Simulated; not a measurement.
# Co_Si in Si (Fd-3m): charge-transition levels and formation energies

Aim: at which Fermi levels does Co_Si in Si (Fd-3m) change its charge? The model is a cell of 72 host atoms with 1 Si taken out and 1 Co put in.

Method: place-levels on PBEsol runs: charge-transition levels and formation energies with image-charge correction and potential alignment at the atomic sites.

**What experiment says.**

“Enhanced near-infrared absorber: two-step fabricated structured black silicon and its device application” (2018, pmc:6179974) reports for Si, diamond cubic, by absorptance spectroscopy with Tauc analysis (unstructured n-type silicon wafer, reference for black silicon, 300 K): band gap (indirect optical gap from Tauc plot of Kubelka-Munk function) 1.12 eV [Extrapolated Tauc tangent of Kubelka-Munk function at room temperature; phonon-assisted …].

In doubt: warnings of the run leave room for a lower electronic state (in some of the runs), so energies may not be the lowest and differences between runs may mislead.

### Step 1. Starting point

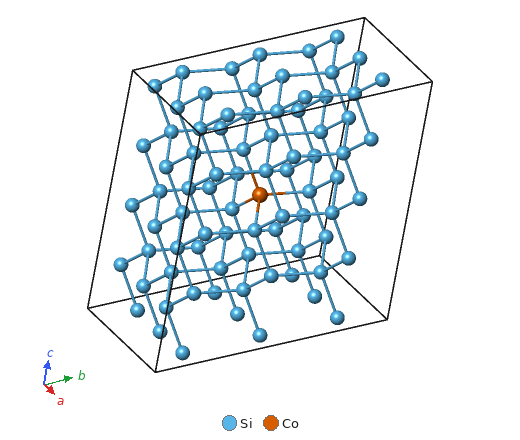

Start, viewed slightly off an axis; silicon blue, cobalt orange. Some periodic images of atoms are drawn too.

The cell holds 72 atoms: 71 Si and 1 Co. Its edges and angles: a = 11.527 Å, b = 11.527 Å, c = 15.369 Å, α = 60.0°, β = 60.0°, γ = 60.0°. It derives from Si (space group Fd-3m). Nearest the centre at fractional (0.583, 0.583, 0.438): Co35 at 0.00 Å, Si38 at 2.35 Å, Si60 at 2.35 Å, Si44 at 2.35 Å, Si36 at 2.35 Å, Si59 at 3.84 Å, Si57 at 3.84 Å, Si43 at 3.84 Å.

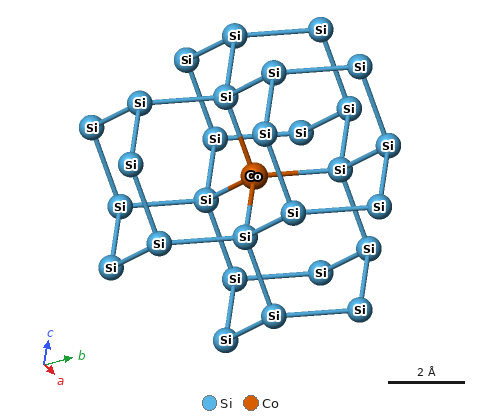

The atoms within 5 Å of the centre.

Coordinates:

```xyz
72
Lattice="0.0000 8.1506 8.1506 8.1506 0.0000 8.1506 10.8674 10.8674 0.0000" Properties=species:S:1:pos:R:3 pbc="T T T"
Si    4.0753    4.0753    4.0753
Si    2.7169    2.7169    2.7169
Si    6.7922    6.7922    4.0753
Si    5.4337    5.4337    2.7169
Si    9.5090    9.5090    4.0753
Si    8.1506    8.1506    2.7169
Si   12.2259   12.2259    4.0753
Si   10.8674   10.8674    2.7169
Si    6.7922    4.0753    6.7922
Si    5.4337    2.7169    5.4337
Si    9.5090    6.7922    6.7922
Si    8.1506    5.4337    5.4337
Si   12.2259    9.5090    6.7922
Si   10.8674    8.1506    5.4337
Si   14.9427   12.2259    6.7922
Si   13.5843   10.8674    5.4337
Si    9.5090    4.0753    9.5090
Si    8.1506    2.7169    8.1506
Si   12.2259    6.7922    9.5090
Si   10.8674    5.4337    8.1506
Si   14.9427    9.5090    9.5090
Si   13.5843    8.1506    8.1506
Si   17.6596   12.2259    9.5090
Si   16.3012   10.8674    8.1506
Si    4.0753    6.7922    6.7922
Si    2.7169    5.4337    5.4337
Si    6.7922    9.5090    6.7922
Si    5.4337    8.1506    5.4337
Si    9.5090   12.2259    6.7922
Si    8.1506   10.8674    5.4337
Si   12.2259   14.9427    6.7922
Si   10.8674   13.5843    5.4337
Si    6.7922    6.7922    9.5090
Si    5.4337    5.4337    8.1506
Co    9.5090    9.5090    9.5090
Si    8.1506    8.1506    8.1506
Si   12.2259   12.2259    9.5090
Si   10.8674   10.8674    8.1506
Si   14.9427   14.9427    9.5090
Si   13.5843   13.5843    8.1506
Si    9.5090    6.7922   12.2259
Si    8.1506    5.4337   10.8674
Si   12.2259    9.5090   12.2259
Si   10.8674    8.1506   10.8674
Si   14.9427   12.2259   12.2259
Si   13.5843   10.8674   10.8674
Si   17.6596   14.9427   12.2259
Si   16.3012   13.5843   10.8674
Si    4.0753    9.5090    9.5090
Si    2.7169    8.1506    8.1506
Si    6.7922   12.2259    9.5090
Si    5.4337   10.8674    8.1506
Si    9.5090   14.9427    9.5090
Si    8.1506   13.5843    8.1506
Si   12.2259   17.6596    9.5090
Si   10.8674   16.3012    8.1506
Si    6.7922    9.5090   12.2259
Si    5.4337    8.1506   10.8674
Si    9.5090   12.2259   12.2259
Si    8.1506   10.8674   10.8674
Si   12.2259   14.9427   12.2259
Si   10.8674   13.5843   10.8674
Si   14.9427   17.6596   12.2259
Si   13.5843   16.3012   10.8674
Si    9.5090    9.5090   14.9427
Si    8.1506    8.1506   13.5843
Si   12.2259   12.2259   14.9427
Si   10.8674   10.8674   13.5843
Si   14.9427   14.9427   14.9427
Si   13.5843   13.5843   13.5843
Si   17.6596   17.6596   14.9427
Si   16.3012   16.3012   13.5843
```

The host's dielectric constants go in as inputs: 13.29 for the electrons alone, 13.29 with the ions, computed on the host (DFPT, PBEsol).

The cell's shortest repeat is 11.5 Å.

### Step 2. Charge states

A transition level is the Fermi level at which two charge states cost the same, so each charge needs its own total energy, at its own relaxed structure.

Each atom starts 0.05 Å or so off its site in a random direction: a symmetric start keeps its symmetry, and would miss off-centre moves and Jahn–Teller distortions. Forces are taken at the zone centre alone. The cell holds 2 electrons more than the neutral one, with a uniform background that keeps it neutral on the whole. The electron count is odd, so at least one spin is unpaired; this run locks the moment at 1 μB.

One of the inputs; charge, spin and start change from state to state.

Contents of qm2_M1.relax/input.yaml:

```yaml
crystal:
  lattice:
    - [0.0, 2.71686156, 2.71686156]
    - [2.71686156, 0.0, 2.71686156]
    - [2.71686156, 2.71686156, 0.0]
  atoms:
    - { symbol: Si, position: [0.75, 0.75, 0.75] }
    - { symbol: Si, position: [0.5, 0.5, 0.5] }
  supercell: [3, 3, 4]
  defects: [{ substitution: { at: 34, symbol: Co } }]
total_charge: -2
basis:
  ecutwfc: 420
  xc_grid: 2
hamiltonian:
  xc: pbesol
kpoints:
  mp_grid: { grid: [1, 1, 1] }
magnetization:
  spin_polarized: true
  initial_magnetization: 1
  spin_locking: { lock_magnetization: hard }
scf:
  occupations: { method: fixed }
  max_iter: 100
output:
  forces: true
  charged_corrections: { epsilon: 13.29, static_epsilon: 13.29 }
relax:
  f_tol: 0.01
  max_steps: 80
  random_displacement: { amplitude: 0.05, seed: 5781 }
checkpoint:
  write: "../qm2_M1.relax.run"
  compress: false
  write_wavefunctions: true
  write_every: 100000
```

Command:

```bash
> dft run input.yaml --threads 4 --pin off --max-ram 6594MiB --backend cpu --events-out ev --progress --plain --runs-dir out
```

Defect states can disperse in a cell of this size, so the energy is taken again at a 2×2×2 shifted mesh, on the relaxed structure.

The run of this state that the levels use, under PBEsol:

Contents of qm2_M1.point/input.yaml:

```yaml
crystal:
  checkpoint: "../qm2_M1.relax.run"
  host: checkpoint
total_charge: -2
basis:
  ecutwfc: 420
  xc_grid: 2
hamiltonian:
  xc: pbesol
kpoints:
  mp_grid: { grid: [2, 2, 2], shift: [0.5, 0.5, 0.5] }
magnetization:
  spin_polarized: true
  initial_magnetization: 1
  spin_locking: { lock_magnetization: hard }
scf:
  occupations: { method: fermi_dirac, width: 0.01 }
  max_iter: 100
output:
  forces: true
  eigenvalues: true
  charged_corrections:
    epsilon: 13.29
    static_epsilon: 13.29
    defect_position: [0.583333, 0.583333, 0.4375]
  eigenstates: { localisation: true }
  populations: true
  efg: {}
checkpoint:
  read: "../qm2_M1.relax.run"
  write: "../qm2_M1.point.run"
  compress: false
  write_wavefunctions: false
  write_every: 100000
```

Relaxations under PBEsol at the zone centre alone; times on 4 threads of Arm Neoverse V2, shared host:

```
charge  moment (μB)  occupations        outcome  steps  largest displacement against the far atoms (Å)     time
    −2            1        fixed      converged      6                                            0.24  2.7 min
    −1            0        fixed  not converged      -                                               -     32 s
    −1            0  fermi-dirac      converged     10                                            0.25     59 s
    −1            2        fixed      converged      8                                            0.19  2.4 min
     0            1        fixed      converged      6                                            0.18     96 s
    +1            0        fixed      converged      7                                            0.15     40 s
    +1            2        fixed      converged      6                                            0.20  1.8 min
    +2            1        fixed      converged      6                                            0.17     96 s
```

Single points under PBEsol at a 2×2×2 shifted mesh; times on 4 threads of Arm Neoverse V2, shared host:

```csv
charge,moment (μB),occupations,outcome,time
−2,1,fermi-dirac,converged,5.8 min
−1,0,fermi-dirac,converged,1.7 min
−1,2,fermi-dirac,converged,5.6 min
0,1,fermi-dirac,converged,6 min
+1,0,fermi-dirac,converged,88 s
+1,2,fermi-dirac,converged,5.2 min
+2,1,fermi-dirac,converged,4.8 min
```

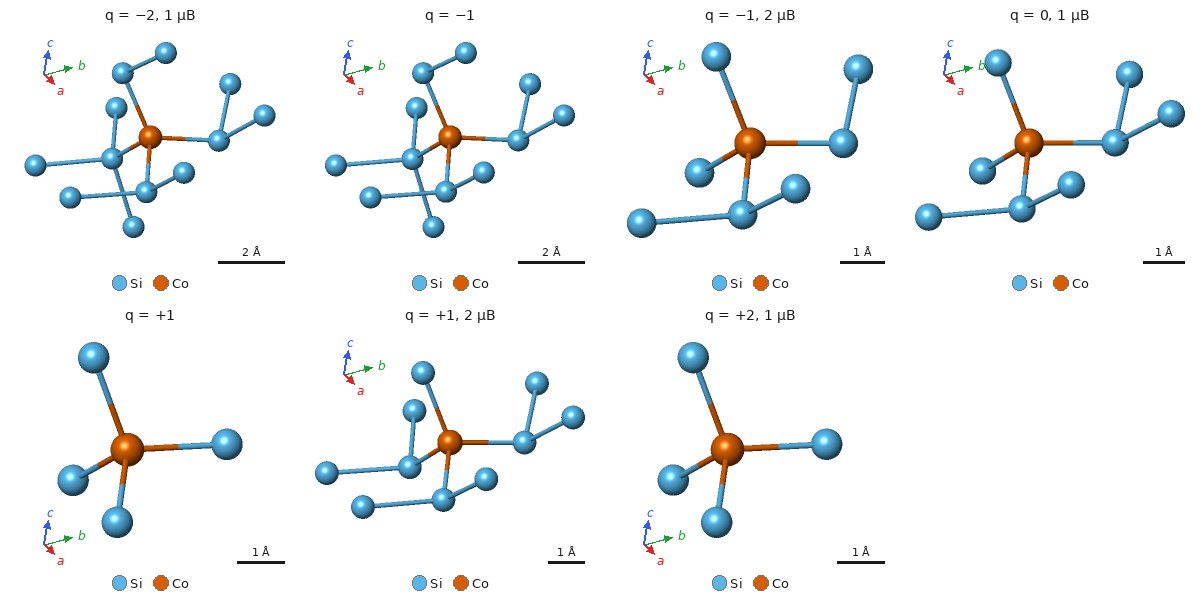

The structures near the centre after relaxation with PBEsol, by charge.

Distances (Å) from Co35 to the nearest atoms after relaxation with PBEsol:

```csv
charge,moment (μB),1.,2.,3.,4.,5.,6.
−2,1,Si 2.19,Si 2.19,Si 2.22,Si 2.22,Si 3.63,Si 3.74
−1,0,Si 2.19,Si 2.19,Si 2.22,Si 2.22,Si 3.64,Si 3.75
−1,2,Si 2.21,Si 2.21,Si 2.22,Si 2.23,Si 3.73,Si 3.77
0,1,Si 2.21,Si 2.21,Si 2.22,Si 2.23,Si 3.74,Si 3.78
+1,0,Si 2.22,Si 2.22,Si 2.22,Si 2.23,Si 3.79,Si 3.79
+1,2,Si 2.21,Si 2.21,Si 2.22,Si 2.23,Si 3.73,Si 3.77
+2,1,Si 2.22,Si 2.23,Si 2.23,Si 2.23,Si 3.78,Si 3.79
```

### Step 3. Placing the levels, PBEsol

A charged cell interacts with its images and the background, and its potential has another zero than the host's. place-levels removes the first by a point-charge model, screened by the static dielectric constant since the ions have relaxed around the charge, and the second by comparing potentials at atoms far from the defect.

The host is a run of the defect-free crystal in the same cutoffs, grids and k-points, so that basis and sampling errors cancel in part in the differences. The host is run in a cell of 18 atoms on a matching mesh. Its band edges are searched through the zone by a band path, so the gap is smaller than, or equal to, that on the mesh. Chemical potentials are energies per atom of Si (diamond) and Co (hcp), run with the same functional and cutoff.

Contents of levels.point.yaml:

```yaml
host:
  run: host.point.run
states: [qm2_M1.point.run, qm1.point.run, qm1_M2.point.run, q0_M1.point.run, qp1.point.run, qp1_M2.point.run, qp2_M1.point.run]
geometry_from:
  qm2_M1.point.run: qm2_M1.relax.run
  qm1.point.run: qm1.relax_smeared.run
  qm1_M2.point.run: qm1_M2.relax.run
  q0_M1.point.run: q0_M1.relax.run
  qp1.point.run: qp1.relax.run
  qp1_M2.point.run: qp1_M2.relax.run
  qp2_M1.point.run: qp2_M1.relax.run
  host.point.run: host.relax.run
chemical_potentials:
  Si:
    energy: -621.491642
    dataset: "<sha256 of the dataset>"
  Co:
    energy: -5092.993392
    dataset: "<sha256 of the dataset>"
```

Command:

```bash
> dft place-levels levels.point.yaml -- --threads 4 --pin off --max-ram 6594MiB
```

Numbers of over 12 decimals in the logs are rounded to 6 here.

Log:

```text
[... repeated set-up lines and file paths are left out, and long positions are rounded to six places ...]
(+2/+1) 0.000 eV above the valence edge (-0.651 eV without the band-filling correction), 0.455 eV under the conduction edge
(+1/0) 0.034 eV above the valence edge, 0.421 eV under the conduction edge
(0/-1) 0.507 eV above the valence edge, in the conduction band; not on the lower envelope
(-1/-2) 0.455 eV above the valence edge (+0.911 eV without the band-filling correction), 0.000 eV under the conduction edge; not on the lower envelope
(0/-2) 0.481 eV above the valence edge (+0.709 eV without the band-filling correction), in the conduction band: charges between them are lowest nowhere
formation energy of charge +2: +1.689 eV with the Fermi level at the valence edge
formation energy of charge +1: +1.689 eV with the Fermi level at the valence edge
formation energy of charge 0: +1.723 eV with the Fermi level at the valence edge
formation energy of charge -1: +2.230 eV with the Fermi level at the valence edge
formation energy of charge -2: +2.685 eV with the Fermi level at the valence edge
  edges by pbesol, gap 0.455 eV; the host is sampled to repeats of 23.05 Å
  the defect's cells are sampled to repeats of 23.05 Å, like sampling
  charge +2: -49229.1280 eV with its correction of +0.348 eV, at epsilon 13.29, aligned at sites: -0.0984 eV, mean over 37 atomic sites at or beyond 5.76 Å from the host's site at [0.5833, 0.5833, 0.4376] by the defect at [0.5833, 0.5833, 0.4375], with [...]
  states[6] (qp2_M1.point.run): levels filled in part (TS 0.003 eV): its energy is of no whole electron's
  charge +1: -49223.6076 eV with its correction of +0.107 eV, at epsilon 13.29, aligned at sites: -0.0288 eV, mean over 37 atomic sites at or beyond 5.76 Å from the host's site at [0.5833, 0.5833, 0.4376] by the defect at [0.5833, 0.5833, 0.4375], with [...]
  charge 0: +0.000 eV for its dipole among its images, +0.000 omitted
  states[3] (q0_M1.point.run): levels filled in part (TS 0.003 eV): its energy is of no whole electron's
  charge -1: -49210.7239 eV with its correction of +0.141 eV, at epsilon 13.29, aligned at sites: -0.0052 eV, mean over 37 atomic sites at or beyond 5.76 Å from the host's site at [0.5833, 0.5833, 0.4376] by the defect at [0.5833, 0.5833, 0.4375], with [...]
  states[1] (qm1.point.run): levels filled in part (TS 0.009 eV): its energy is of no whole electron's
  charge -2: -49203.6413 eV with its correction of +0.529 eV, at epsilon 13.29, aligned at sites: +0.0082 eV, mean over 37 atomic sites at or beyond 5.76 Å from the host's site at [0.5833, 0.5833, 0.4376] by the defect at [0.5833, 0.5833, 0.4375], with [...]
  states[0] (qm2_M1.point.run): levels filled in part (TS 0.003 eV): its energy is of no whole electron's
  charge +1: states[5] (qp1_M2.point.run) stands 0.485 eV higher, with a moment of 2.00 μB against 0.00
  states[5] (qp1_M2.point.run): levels filled in part (TS 0.007 eV): its energy is of no whole electron's
  charge -1: states[2] (qm1_M2.point.run) stands 0.009 eV higher, with a moment of 2.00 μB against 0.00
  states[2] (qm1_M2.point.run): levels filled in part (TS 0.002 eV): its energy is of no whole electron's
  of states[6] (qp2_M1.point.run): how wide its charge is, is not read beside other atoms or cores, and a band state would take no correction. [...]
  of states[4] (qp1.point.run): how wide its charge is, is not read beside other atoms or cores, and a band state would take no correction. [...]
  of states[3] (q0_M1.point.run): its moments are held at its close (magnetization.spin_locking), by a field of 0.030 eV a Bohr magneton, and its energy and levels are of the state that this holds: a run that lets them go can end lower
  of states[1] (qm1.point.run): how wide its charge is, is not read beside other atoms or cores, and a band state would take no correction. [...]
  of states[0] (qm2_M1.point.run): how wide its charge is, is not read beside other atoms or cores, and a band state would take no correction. [...]
  of states[5] (qp1_M2.point.run): how wide its charge is, is not read beside other atoms or cores, and a band state would take no correction. [...]
  of states[2] (qm1_M2.point.run): how wide its charge is, is not read beside other atoms or cores, and a band state would take no correction. [...]
```

The job ended after 0.37 s (4 threads of Arm Neoverse V2, shared host).

Levels between the charges placed, in eV above the valence top:

```
        gap (eV)  (+2/+1)  (+1/0)  (0/−1)  (−1/−2)
PBEsol      0.46     0.00    0.03    0.51     0.46
```

Corrections by state:

| charge | moment (μB) | image terms and alignment (eV) | band filling (eV) | ε used | over the lowest of its charge, as the program ranks them, band filling apart (eV) |
| --- | --- | --- | --- | --- | --- |
| +2 | 1.0 | 0.348 | -0.651 | 13.29 | 0.000 |
| +1 | 0.0 | 0.107 | - | 13.29 | 0.000 |
| 0 | 1.0 | 0.000 | - | - | 0.000 |
| −1 | 0.0 | 0.141 | - | 13.29 | 0.000 |
| −2 | 1.0 | 0.529 | -0.456 | 13.29 | 0.000 |
| +1 | 2.0 | 0.055 | - | 13.29 | 0.485 |
| −1 | 2.0 | 0.145 | - | 13.29 | 0.009 |

From the program's caveats on the states, each cut to its opening words:

- charge +2 (1 μB), +1, −1, −2 (1 μB), +1 (2 μB), −1 (2 μB): how wide its charge is, is not read beside other atoms or cores, and a band state would take no correction
- charge +2 (1 μB): a band-filling correction moves a carrier to the host's band edge, which changes its energy by -0.651 eV
- charge +2 (1 μB): its moments are held at its close (magnetization.spin_locking), by a field of 0.075 eV a Bohr magneton, and its energy and levels are of the state that this [...]
- charge 0 (1 μB): its moments are held at its close (magnetization.spin_locking), by a field of 0.030 eV a Bohr magneton, and its energy and levels are of the state that this [...]
- charge −2 (1 μB): a band-filling correction moves a carrier to the host's band edge, which changes its energy by -0.456 eV
- charge −2 (1 μB): the far atoms show a dipole or second moment of the defect's charge, for which the correction takes or leaves out 0.051 eV: further moments aren't read, and [...]
- charge −2 (1 μB): its moments are held at its close (magnetization.spin_locking), by a field of 0.038 eV a Bohr magneton, and its energy and levels are of the state that this [...]
- charge +1 (2 μB): its moments are held at its close (magnetization.spin_locking), by a field of 0.341 eV a Bohr magneton, and its energy and levels are of the state that this [...]
- charge −1 (2 μB): its moments are held at its close (magnetization.spin_locking), by a field of 0.055 eV a Bohr magneton, and its energy and levels are of the state that this [...]

Formation energies (eV), elemental references (Δμ(Si) = 0.00 eV, Δμ(Co) = 0.00 eV):

```csv
charge,Fermi level at the valence top,at the conduction bottom
+2,1.69,2.60
+1,1.69,2.14
0,1.72,1.72
−1,2.23,1.77
−2,2.69,1.77
```

The charge transition levels (eV, zero at the valence-band top of the host):

```
       conduction bottom  valence top
Co_Si               0.46         0.00
```

```csv
,level,energy (eV)
Co_Si,(+2/+1),0.00
Co_Si,(+1/0),0.03
Co_Si,(0/−2),0.48
```

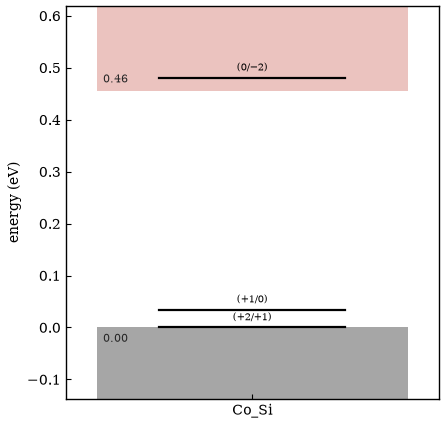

Charge transition levels. Shaded: valence and conduction bands.

### Step 4. What came out

| Property | Result |
| --- | --- |
| gap of the host | 0.46 eV (PBEsol) |
| level (plus 2/plus 1) | 0.00 eV above the valence top (-0.65 eV above the valence top without the band-filling term) |
| level (plus 1/0) | 0.03 eV above the valence top |
| level (0/minus 1) | 0.51 eV above the valence top, past the conduction bottom, not a change between lowest states |
| level (minus 1/minus 2) | 0.46 eV above the valence top, at the conduction bottom, not a change between lowest states (0.91 eV above the valence top without the band-filling term) |
| lowest of the charges placed, just above the valence top (0.02 eV) | +1 |
| lowest of the charges placed, just below the conduction bottom (0.02 eV) | 0 |
| lowest formation energy at mid-gap of the charges run, elemental references | 1.72 eV |

In words: Of the charges placed (−2, −1, 0, +1 and +2), the lowest changes at 0.03 eV (+1/0) above the valence top, in a gap of 0.46 eV. (+1/0) lies nearer to a band edge than the share of the finite-size correction in it (0.11 eV), and that correction holds for a localised charge alone. (+1/0) and (0/−1) lie 0.03 and 0.05 eV from a band edge, less than the doubt on such levels. States placed: +2 at 1 μB; +1 at 0 μB and 2 μB; 0 at 1 μB; −1 at 0 μB and 2 μB; −2 at 1 μB. Other spin states or structures, where not listed, weren't placed. The program finds carriers beyond a band edge of the host and adds a band-filling term at charge −2 (-0.46 eV) and +2 (-0.65 eV); steps to such a charge show no bound level, and a defect level inside a band would be read the same way. Co is taken at its element; compounds, which aren't counted here, bound the chemical potentials and would shift these formation energies. Keep in mind: PBEsol makes the gap too small and tends to spread out bound carriers; force components of up to 0.50 eV/Å remain in a run at the final settings.

Calculation against experiment:

| quantity | measured | PBEsol |
| --- | --- | --- |
| band gap (least gap of the host) (eV) | 1.12 | 0.46 (-0.66 eV) |

Measured values from pmc:6179974 (2018).

Verdict: The band gap is off by -0.66 eV. Local and semilocal functionals usually give gaps below the measured ones. An optical gap can lie under the band gap by the exciton's binding. Zero-point and thermal motion shift the measured gap.

[Logs are printed without paths, hosts, clocks, repeated set-up lines and the standing remarks that a program may print on its own settings, such as how far it seeks lower states.]

[Hosts, paths, dates, database ids (printed as entryN), source tags and the programs' standing remarks are cut or masked in the printed files.]

[Where a table of states has a column of steps, it counts the stored structures, which are thinned; the runs took as many ionic steps or more.]

[A defect's name tells the site on which it was built; relaxed atoms can leave that site.]

[For some hosts the program warned that the k-mesh of the response run may be too coarse for force constants and the static dielectric constant; such warnings are not shown here.]
